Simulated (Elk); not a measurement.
# Collinear magnetic orders of Fe2B with Elk, part 2 of 2

Does Fe2B prefer parallel or opposed moments, or none?

Elk 11.2.3 (patched build); PBE; all-electron APW+lo, Dirac cores, scalar-relativistic bands.

So far. Step 2 (Order 1, typed as ferro ++++): After 22 cycles the largest moment stands at 1.96 μB.

The database entry behind the starting cell differs from later determinations by our own check (0.1 to 0.3 % short, probably kX units), so it need not match the best structure at ambient conditions.

**3. Run 2 (antiferro ++--)**

An opposed order shows whether the pairs that it reverses prefer unlike signs.

File elk.in:

```
tasks
  0

xctype
  20

rgkmax
  7.0

nempty
  8

swidth
  0.003675

reducebf
  0.5

epsengy
  1e-05

maxscl
  100

lmaxi
  3

spinpol
  .true.

sppath
  './'

avec
  -4.81785675473 4.81785675473 4.00621938421
  4.81785675473 -4.81785675473 4.00621938421
  4.81785675473 4.81785675473 -4.00621938421

atoms
  2
  'Fe.in'
  4
  0.1670000000 0.6670000000 0.8340000000   0.000000 0.000000 -0.140000
  0.3330000000 0.1670000000 0.5000000000   0.000000 0.000000 -0.140000
  0.8330000000 0.3330000000 0.1660000000   0.000000 0.000000 0.140000
  0.6670000000 0.8330000000 0.5000000000   0.000000 0.000000 0.140000
  'B.in'
  2
  0.7500000000 0.7500000000 0.0000000000   0.000000 0.000000 0.000000
  0.2500000000 0.2500000000 0.0000000000   0.000000 0.000000 0.000000

ngridk
  12 12 12
```

Started as:

```
> OMP_NUM_THREADS=4 elk
```

Numbers of over 12 decimals in the logs are rounded to 6 here.

What it wrote:

```text
Warning(init1): few empty states an atom for a second variation :    8.000000000
 they are its basis, with spin, DFT+U, afieldc (12 by default), in Hartree-Fock and RDMFT; 30 and more for pressures

--- INFO.OUT ---
┌─────────────────────────┐
│ Elk code version 11.2.3 │
└─────────────────────────┘

All units are atomic (Hartree, Bohr, etc.)

┌─────────────────────────────────────────────────┐
│ Ground-state run starting from atomic densities │
└─────────────────────────────────────────────────┘

Lattice vectors :
  -4.817856755       4.817856755       4.006219384
   4.817856755      -4.817856755       4.006219384
   4.817856755       4.817856755      -4.006219384

Species : 1 (Fe)
 parameters loaded from : Fe.in
 name : iron
 nuclear charge    :   -26.00000000
 electronic charge :    26.00000000
 atomic mass :    101799.2075
 muffin-tin radius :    2.250701774
 number of radial points in muffin-tin :    993
 inner part over the whole radius :   0.9928767317E-02
 number on inner part of muffin-tin    :    699
 approximate nuclear radius :   0.7160107270E-04
 number of mesh points to nuclear radius :    333
 atomic positions (lattice), magnetic fields (Cartesian) :
  1 :  -0.33300000  0.16700000 -0.16600000    0.00000000  0.00000000 -0.14000000
  2 :  -0.16700000 -0.33300000  0.50000000    0.00000000  0.00000000 -0.14000000
  3 :   0.33300000 -0.16700000  0.16600000    0.00000000  0.00000000  0.14000000
  4 :   0.16700000  0.33300000  0.50000000    0.00000000  0.00000000  0.14000000

Species : 2 (B)
 parameters loaded from : B.in
 name : boron
 nuclear charge    :   -5.000000000
 electronic charge :    5.000000000
 atomic mass :    19707.24742
 muffin-tin radius :    1.800000000
 number of radial points in muffin-tin :    593
 inner part over the whole radius :   0.9957276294E-02
 number on inner part of muffin-tin    :    405
 approximate nuclear radius :   0.4534157419E-04
 number of mesh points to nuclear radius :    161
 atomic positions (lattice), magnetic fields (Cartesian) :
  1 :   0.25000000  0.25000000  0.00000000    0.00000000  0.00000000  0.00000000
  2 :  -0.25000000 -0.25000000  0.00000000    0.00000000  0.00000000  0.00000000

Total number of atoms per unit cell :    6
Total muffin-tin volume :    239.8884380
 ratio of muffin-tin to unit cell volume :   0.6449214631

Spin treatment :
 spin-polarised
 global magnetic field (Cartesian) :    0.000000000       0.000000000       0.000000000
 collinear magnetisation in z-direction

Number of Bravais lattice symmetries :   16
Number of crystal symmetries         :    8
Crystal has inversion symmetry
Real symmetric eigensolver will be used

k-point grid :     12    12    12
k-point offset :    0.000000000       0.000000000       0.000000000
k-point set is reduced with full crystal symmetry group
Total number of k-points :      280

Muffin-tin radius times maximum |G+k| :    7.000000000
 using average radius
Maximum |G+k| for APW functions       :    3.332590881
Maximum (1/2)|G+k|²                   :    5.553080991
Maximum |G| for potential and density :    12.00000000
Constant for pseudocharge density :    7
 order of it for each species :   14  14
 order of it for pair densities of each species (exact exchange by exxq0 0: 14) :   11   5
Radial integration step length :    1

G-vector grid sizes :     32    32    32
Number of G-vectors :    10871

Maximum angular momentum used for
 APW functions            :    8
 outer part of muffin-tin :    6
 inner part of muffin-tin :    3

Number of empty states         :     48
Total number of valence states :    168
Total number of core states    :     44

Third-order local-orbitals added for an l without core states : T
Total number of local-orbitals :    106

Exchange-correlation functional :     20     0     0
 Perdew-Burke-Ernzerhof, Phys. Rev. Lett. 77, 3865 (1996)
 gradient requirement :    1
 generalised gradient approximation (GGA)

Smearing type :    3
 Fermi-Dirac
Smearing width :   0.3675000000E-02
Effective electronic temperature (K) :    1160.473216

Mixing type :    3
 Broyden mixing, J. Phys. A: Math. Gen. 17, L317 (1984)

Kohn-Sham potential initialised from atomic data

┌──────────────────────────────┐
│ Self-consistent loop started │
└──────────────────────────────┘

┌─────────────────┐
│ Loop number : 1 │
└─────────────────┘

Energies :
 Fermi                       :     0.302553
 sum of occupied eigenvalues :     -2972.5574867520
 electron kinetic            :      5195.6074967980
 core electron kinetic       :      4642.4932902881
 Coulomb                     :     -10106.401186972
 Coulomb potential           :     -7882.7060378674
 nuclear-nuclear             :     -915.47154428975
 electron-nuclear            :     -10533.104677111
 Hartree                     :      1342.1750344288
 Madelung                    :     -6165.0481680380
 xc potential                :     -285.02761409264
 xc effective B-field        :    -0.353862
 external B-field            :      0.000000
 exchange                    :     -225.52507325543
 correlation                 :     -5.234020
 electron entropic           :    -0.68680105970432E-02
 total energy                :     -5141.5596509990
 (external B-field energy excluded from total)

Density of states at Fermi energy :    152.8032132
 (states/Hartree/unit cell)

Estimated indirect band gap :   0.6456443452E-04
 from k-point 136 to k-point 211
Estimated direct band gap   :   0.1675264336E-02
 at k-point 136

Charges :
 core                        :    44.00000000
 valence                     :    70.00000000
 interstitial                :    6.783136568
 muffin-tins (core leakage)
  species : 1 (Fe)
   atom 1                    :    24.62887186     ( -0.2221172384E-06)
   atom 2                    :    24.62887186     ( -0.2221172384E-06)
   atom 3                    :    24.62887186     ( -0.2221172384E-06)
   atom 4                    :    24.62887186     ( -0.2221172384E-06)
  species : 2 (B)
   atom 1                    :    4.350688001     (  0.6907579947E-04)
   atom 2                    :    4.350688001     (  0.6907579947E-04)
 total in muffin-tins        :    107.2168634
 total calculated charge     :    113.9992819
 total charge                :    114.0000000
 error                       :   0.7181222399E-03

Moments :
 interstitial                :   0.2186383769E-16
 muffin-tins
  species : 1 (Fe)
   atom 1                    :    2.107152846
   atom 2                    :    2.107152846
   atom 3                    :   -2.107152846
   atom 4                    :   -2.107152846
  species : 2 (B)
   atom 1                    :   0.2037850945E-21
   atom 2                    :  -0.2037850945E-21
 total in muffin-tins        :   0.8881784197E-15
 total moment                :   0.9100422574E-15

[... earlier loops left out ...]

┌──────────────────┐
│ Loop number : 33 │
└──────────────────┘

Energies :
 Fermi                       :     0.379221
 sum of occupied eigenvalues :     -2963.7140366758
 electron kinetic            :      5209.2591302351
 core electron kinetic       :      4642.3771601952
 Coulomb                     :     -10118.373851876
 Coulomb potential           :     -7872.1646998693
 nuclear-nuclear             :     -915.47154428975
 electron-nuclear            :     -10567.884745733
 Hartree                     :      1364.9824381470
 Madelung                    :     -6182.2915019412
 xc potential                :     -300.73973149346
 xc effective B-field        :    -0.68737250880917E-01
 external B-field            :      0.000000
 exchange                    :     -226.56859554834
 correlation                 :     -5.255698
 electron entropic           :    -0.13115456679772E-01
 total energy                :     -5140.9521303694
 (external B-field energy excluded from total)

Density of states at Fermi energy :    299.9983766
 (states/Hartree/unit cell)

Estimated indirect band gap :   0.1234485928E-03
 from k-point 63 to k-point 231
Estimated direct band gap   :   0.1734764880E-02
 at k-point 47

Charges :
 core                        :    44.00000000
 valence                     :    70.00000000
 interstitial                :    6.327920173
 muffin-tins (core leakage)
  species : 1 (Fe)
   atom 1                    :    24.92574645     ( -0.2221172721E-06)
   atom 2                    :    24.92574645     ( -0.2221172721E-06)
   atom 3                    :    24.92574645     ( -0.2221172721E-06)
   atom 4                    :    24.92574645     ( -0.2221172721E-06)
  species : 2 (B)
   atom 1                    :    3.984547018     (  0.6833431721E-04)
   atom 2                    :    3.984547018     (  0.6833431721E-04)
 total in muffin-tins        :    107.6720798
 total calculated charge     :    113.9992302
 total charge                :    114.0000000
 error                       :   0.7697758165E-03

Moments :
 interstitial                :   0.1345790412E-16
 muffin-tins
  species : 1 (Fe)
   atom 1                    :   0.9197966833
   atom 2                    :   0.9197966833
   atom 3                    :  -0.9197966833
   atom 4                    :  -0.9197966833
  species : 2 (B)
   atom 1                    :  -0.9826830823E-21
   atom 2                    :   0.9826830823E-21
 total in muffin-tins        :   0.4440892099E-15
 total moment                :   0.4575471140E-15

┌──────────────────────────────┐
│ Self-consistent loop stopped │
└──────────────────────────────┘

Wrote STATE.OUT
```

It took 51 min on 4 threads of Arm Neoverse V2, shared host; peak memory 0.71 GiB; 3.4 h of CPU time.

Spin moment in the muffin-tin sphere by atom:

```tsv
atom	spin moment in the muffin-tin sphere (μB)
Fe1	0.920
Fe2	0.920
Fe3	-0.920
Fe4	-0.920
B5	0.000
B6	0.000
```

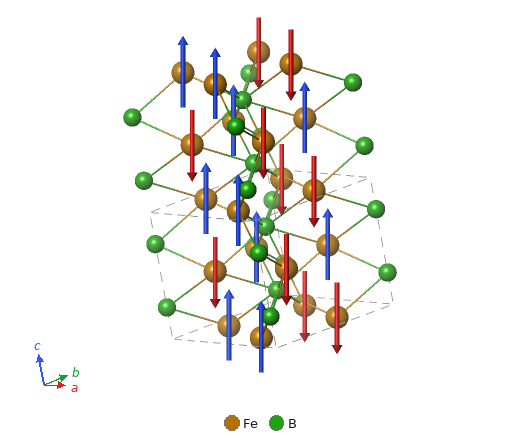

Spin moment in the muffin-tin sphere as arrows, the longest 0.920 μB. Up and down stand for the sign. Arrows give size and sign along the axis of quantisation, drawn up and down the page. The two directions have two colours. 1×1×2 conventional cells are drawn. Some periodic images of atoms are drawn too.

This step gave:

* density of states at the Fermi level: 11.02 states/eV/cell
* moment between the spheres: 0 μB
* magnetization: 0 μB
* final state: antiferromagnetic

It lies 189 meV a seeded atom over the first start, and its largest moment is 0.920 μB against 1.96 μB.

**4. Start 3: no spin polarisation**

This run holds no moments, which gives a state to set the others against.

File elk.in:

```
tasks
  0

xctype
  20

rgkmax
  7.0

nempty
  8

swidth
  0.003675

epsengy
  1e-05

maxscl
  100

lmaxi
  3

sppath
  './'

avec
  -4.81785675473 4.81785675473 4.00621938421
  4.81785675473 -4.81785675473 4.00621938421
  4.81785675473 4.81785675473 -4.00621938421

atoms
  2
  'Fe.in'
  4
  0.1670000000 0.6670000000 0.8340000000   0.000000 0.000000 0.000000
  0.3330000000 0.1670000000 0.5000000000   0.000000 0.000000 0.000000
  0.8330000000 0.3330000000 0.1660000000   0.000000 0.000000 0.000000
  0.6670000000 0.8330000000 0.5000000000   0.000000 0.000000 0.000000
  'B.in'
  2
  0.7500000000 0.7500000000 0.0000000000   0.000000 0.000000 0.000000
  0.2500000000 0.2500000000 0.0000000000   0.000000 0.000000 0.000000

ngridk
  12 12 12
```

Started as:

```
> OMP_NUM_THREADS=4 elk
```

What it wrote:

```text
┌─────────────────────────┐
│ Elk code version 11.2.3 │
└─────────────────────────┘

All units are atomic (Hartree, Bohr, etc.)

┌─────────────────────────────────────────────────┐
│ Ground-state run starting from atomic densities │
└─────────────────────────────────────────────────┘

Lattice vectors :
  -4.817856755       4.817856755       4.006219384
   4.817856755      -4.817856755       4.006219384
   4.817856755       4.817856755      -4.006219384

Species : 1 (Fe)
 muffin-tin radius :    2.250701774
[...]
atom 3                    :    24.92836299     ( -0.2221177393E-06)
   atom 4                    :    24.92836299     ( -0.2221177393E-06)
  species : 2 (B)
   atom 1                    :    3.980010210     (  0.6826735161E-04)
   atom 2                    :    3.980010210     (  0.6826735161E-04)
 total in muffin-tins        :    107.6734724
 total calculated charge     :    113.9992157
 total charge                :    114.0000000
 error                       :   0.7843207634E-03

┌──────────────────────────────┐
│ Self-consistent loop stopped │
└──────────────────────────────┘

Wrote STATE.OUT

[key lines of the parts left out:]
total energy                :     -5140.9515592978
```

The job ended after 1.7 min (4 threads; peak memory 0.27 GiB).

Read from the output:

```
density of states at the Fermi level : 12.10 states/eV/cell
final state                          : non-magnetic (no spin polarisation)
```

It lies 193 meV a seeded atom over the first start.

**5. Ranking**

These are free energies at a smearing of 0.1 eV, so its entropy term is in the differences. They are divided by the number of seeded atoms, so that cells of unlike size compare.

Orders:

```tsv
start	final state	typed order kept	energy over the lowest (meV a seeded atom)	largest sphere moment (μB)	net moment (μB a primitive cell)	DOS at the Fermi level (states/eV a primitive cell)	mesh matched	CPU time (s)
ferro ++++	ferromagnetic	yes	0	1.957	7.445	4.631	yes	4731
antiferro ++--	antiferromagnetic	yes	189.2	0.9198	0	11.02	yes	12113
no spin polarisation	non-magnetic	-	193.1	0	0	12.1	yes	410.2
```

**6. What came out**

| Item | Value |
| --- | --- |
| lowest state found | ferromagnetic (typed ferro ++++) |
| largest site moment | 1.96 μB |
| next state | antiferromagnetic, 189 meV a seeded atom higher |
| energy gained by spin polarisation | 193 meV a seeded atom |

In words: The lowest state found is ferromagnetic, reached from the start ferro ++++, with moments up to 1.96 μB. The next state costs 189 meV a seeded atom. This is the lowest of 3 finished starts, no proof of the ground state. A measured saturation moment is set beside the cell's net spin moment, without the orbital part, divided by the number of magnetic atoms.

Calculation against experiment:

| quantity | measured | PBE |
| --- | --- | --- |
| moment (Fe) (μB) | 1.9 | 1.86 (-2.0 %) |

Measured values from arxiv:2104.13724 (2021).

How well it matches: The moment is off by -2.0 %. No cell relaxation is part of this session.

[Logs and program files are shortened in this print: banners, set-up blocks, solver, clock and traceback lines can be left out without a mark of their own.]

[Logs are printed without paths, hosts, clocks, repeated set-up lines and the standing remarks that a program may print on its own settings, such as how far it seeks lower states.]

[Hosts, paths, dates, database ids (printed as entryN), source tags and the programs' standing remarks are cut or masked in the printed files.]

[Where a cell is said to come from a database of computed structures, the database is the Materials Project.]
